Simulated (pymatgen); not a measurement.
# FeCo₃: powder lines when the lattice is scaled

FeCo₃ (space group Pm3̄m, No. 221), a = 3.536 Å (computed by DFT). Kinematic patterns for Mo Kα radiation (0.7107 Å), computed for this cell and for copies with all axes scaled by −2.0 % and −1.0 %.

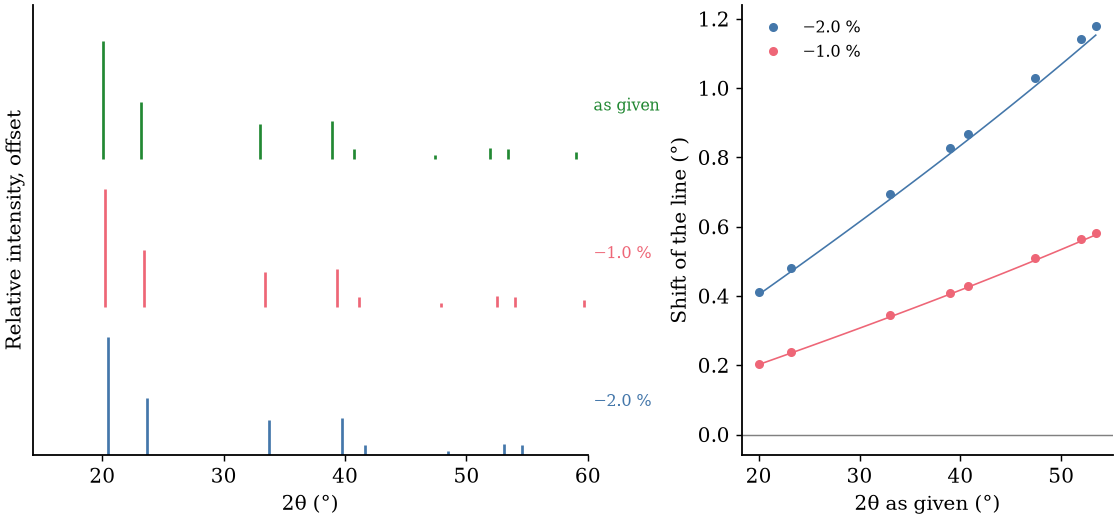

When every axis shrinks by 2.0 %, (111) at 20.05° moves by 0.41° and (420) at 53.42° by 1.18°. Differentiating Bragg's law gives Δ(2θ) = −2 tan θ · Δd/d (the curves on the right), so the same strain shifts lines at high angles most. That's why lattice constants are best taken from them. Whether FeCo₃ takes this structure at room conditions isn't tested here.

Measured cost of the runs behind these results (pymatgen, X-ray powder pattern, FeCo3): 2 runs, 1.4 to 1.5 s each, on 1 thread of Arm Neoverse V1, shared host.
